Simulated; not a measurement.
**Ionisation energy and size from Ni to Kr**

How do ionisation energy and radius run along this set of elements? Each needs two runs, the species and its ion; the difference of their energies is the Δ-SCF value.

Program: a radial shooting solver on a logarithmic mesh, Libxc functionals. Level of theory: scalar-relativistic Kohn-Sham, r2SCAN, spin-polarised, spherical densities, finite nucleus; open shells are filled with parallel spins first. These are calculated values, not measurements, unless marked.

### Step 1. The atom as given

* species: Ni, Cu, Zn, Ga, Ge, As, Se, Br, Kr
* runs: 18, each species and its next ion

### Step 2. Ni, [Ar] 3d8 4s2

Input:

```text
Z 28
configuration [Ar] 3d8 4s2
relativity scalar-relativistic
functional r2scan,r2scan
spin polarised
nucleus finite rms 3.7757 fm
c 137.035999084
```

### Step 3. Ni⁺, [Ar] 3d9

Settings, as their differences from step 2:

```diff
@@ -1,3 +1,3 @@
 Z 28
-configuration [Ar] 3d8 4s2
+configuration [Ar] 3d9
 relativity scalar-relativistic
```

### Step 4. Cu, [Ar] 3d10 4s1

Input:

```text
Z 29
configuration [Ar] 3d10 4s1
relativity scalar-relativistic
functional r2scan,r2scan
spin polarised
nucleus finite rms 3.8823 fm
c 137.035999084
```

### Step 5. Cu⁺, [Ar] 3d10

Settings, as their differences from step 4:

```diff
@@ -1,3 +1,3 @@
 Z 29
-configuration [Ar] 3d10 4s1
+configuration [Ar] 3d10
 relativity scalar-relativistic
```

### Step 6. Zn, [Ar] 3d10 4s2

Input:

```text
Z 30
configuration [Ar] 3d10 4s2
relativity scalar-relativistic
functional r2scan,r2scan
spin polarised
nucleus finite rms 3.9283 fm
c 137.035999084
```

### Step 7. Zn⁺, [Ar] 3d10 4s1

Settings, as their differences from step 6:

```diff
@@ -1,3 +1,3 @@
 Z 30
-configuration [Ar] 3d10 4s2
+configuration [Ar] 3d10 4s1
 relativity scalar-relativistic
```

### Step 8. Ga, [Ar] 3d10 4s2 4p1

Input:

```text
Z 31
configuration [Ar] 3d10 4s2 4p1
relativity scalar-relativistic
functional r2scan,r2scan
spin polarised
nucleus finite rms 3.9973 fm
c 137.035999084
```

### Step 9. Ga⁺, [Ar] 3d10 4s2

Settings, as their differences from step 8:

```diff
@@ -1,3 +1,3 @@
 Z 31
-configuration [Ar] 3d10 4s2 4p1
+configuration [Ar] 3d10 4s2
 relativity scalar-relativistic
```

### Step 10. Ge, [Ar] 3d10 4s2 4p2

Input:

```text
Z 32
configuration [Ar] 3d10 4s2 4p2
relativity scalar-relativistic
functional r2scan,r2scan
spin polarised
nucleus finite rms 4.0742 fm
c 137.035999084
```

### Step 11. Ge⁺, [Ar] 3d10 4s2 4p1

Settings, as their differences from step 10:

```diff
@@ -1,3 +1,3 @@
 Z 32
-configuration [Ar] 3d10 4s2 4p2
+configuration [Ar] 3d10 4s2 4p1
 relativity scalar-relativistic
```

### Step 12. As, [Ar] 3d10 4s2 4p3

Input:

```text
Z 33
configuration [Ar] 3d10 4s2 4p3
relativity scalar-relativistic
functional r2scan,r2scan
spin polarised
nucleus finite rms 4.0968 fm
c 137.035999084
```

### Step 13. As⁺, [Ar] 3d10 4s2 4p2

Settings, as their differences from step 12:

```diff
@@ -1,3 +1,3 @@
 Z 33
-configuration [Ar] 3d10 4s2 4p3
+configuration [Ar] 3d10 4s2 4p2
 relativity scalar-relativistic
```

### Step 14. Se, [Ar] 3d10 4s2 4p4

Input:

```text
Z 34
configuration [Ar] 3d10 4s2 4p4
relativity scalar-relativistic
functional r2scan,r2scan
spin polarised
nucleus finite rms 4.14 fm
c 137.035999084
```

### Step 15. Se⁺, [Ar] 3d10 4s2 4p3

Settings, as their differences from step 14:

```diff
@@ -1,3 +1,3 @@
 Z 34
-configuration [Ar] 3d10 4s2 4p4
+configuration [Ar] 3d10 4s2 4p3
 relativity scalar-relativistic
```

### Step 16. Br, [Ar] 3d10 4s2 4p5

Input:

```text
Z 35
configuration [Ar] 3d10 4s2 4p5
relativity scalar-relativistic
functional r2scan,r2scan
spin polarised
nucleus finite rms 4.1629 fm
c 137.035999084
```

### Step 17. Br⁺, [Ar] 3d10 4s2 4p4

Settings, as their differences from step 16:

```diff
@@ -1,3 +1,3 @@
 Z 35
-configuration [Ar] 3d10 4s2 4p5
+configuration [Ar] 3d10 4s2 4p4
 relativity scalar-relativistic
```

### Step 18. Kr, [Kr]

Input:

```text
Z 36
configuration [Kr]
relativity scalar-relativistic
functional r2scan,r2scan
spin polarised
nucleus finite rms 4.1884 fm
c 137.035999084
```

### Step 19. Kr⁺, [Ar] 3d10 4s2 4p5

Settings, as their differences from step 18:

```diff
@@ -1,3 +1,3 @@
 Z 36
-configuration [Kr]
+configuration [Ar] 3d10 4s2 4p5
 relativity scalar-relativistic
```

Q: Predict the outcome of this session. Wanted: for each run, species; configuration; Δ-SCF; NIST; −ε(HOMO); its level; widest level; its <r>.

**Answer**, as computed:

| species | configuration | Δ-SCF (eV) | NIST (eV) | −ε(HOMO) (eV) | its level | widest level | its <r> (bohr) |
| --- | --- | --- | --- | --- | --- | --- | --- |
| Ni | [Ar] 3d8 4s2 | 6.992 | 7.640 (exp.) | 5.702 | 4s | 4s | 2.86 |
| Cu | [Ar] 3d10 4s1 | 8.257 | 7.726 (exp.) | 4.913 | 3d | 4s | 2.90 |
| Zn | [Ar] 3d10 4s2 | 9.411 | 9.394 (exp.) | 6.220 | 4s | 4s | 2.65 |
| Ga | [Ar] 3d10 4s2 4p1 | 5.850 | 5.999 (exp.) | 2.960 | 4p | 4p | 3.30 |
| Ge | [Ar] 3d10 4s2 4p2 | 8.161 | 7.899 (exp.) | 4.667 | 4p | 4p | 2.81 |
| As | [Ar] 3d10 4s2 4p3 | 10.282 | 9.789 (exp.) | 6.310 | 4p | 4p | 2.49 |
| Se | [Ar] 3d10 4s2 4p4 | 9.285 | 9.752 (exp.) | 5.573 | 4p | 4p | 2.33 |
| Br | [Ar] 3d10 4s2 4p5 | 11.984 | 11.814 (exp.) | 7.667 | 4p | 4p | 2.11 |
| Kr | [Kr] | 14.435 | 14.000 (exp.) | 9.651 | 4p | 4p | 1.93 |

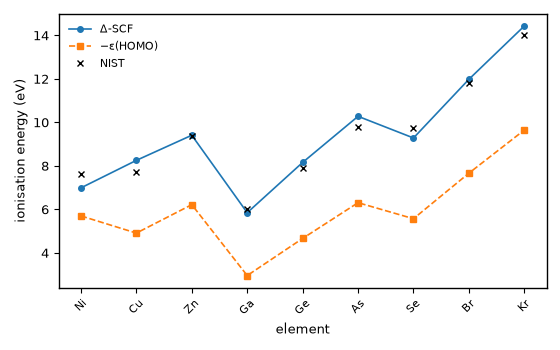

Computed and tabulated ionisation energies along the set.

What this shows: Reference values: NIST Atomic Spectra Database, measured. By these runs, which need not match the measured order, Kr holds its electron most tightly (14.435 eV) and Ga least (5.850 eV); the widest outer orbital is the 4p of Ga. The Δ-SCF values miss the measured or semi-empirical entries by +0.5 % in the signed mean; the largest miss is -8.5 % (Ni). For Cu the highest level isn't the widest one, so −ε(HOMO) and <r> belong to different orbitals, and Δ-SCF follows the ion's typed configuration. Open shells are spherical and high-spin; term and fine-structure splittings are not resolved.

**Sources of the measured values.**

NIST Atomic Spectra Database reports: ionisation energy of Ni 7.63988 eV; ionisation energy of Cu 7.72638 eV; ionisation energy of Zn 9.3942 eV; ionisation energy of Ga 5.9993 eV; ionisation energy of Ge 7.89944 eV; ionisation energy of As 9.78855 eV; ionisation energy of Se 9.75237 eV; ionisation energy of Br 11.8138 eV.

Timing: 18 timed runs behind this took 0.24 to 0.5 s of wall time each (median 0.4 s), on one thread (processor not recorded).
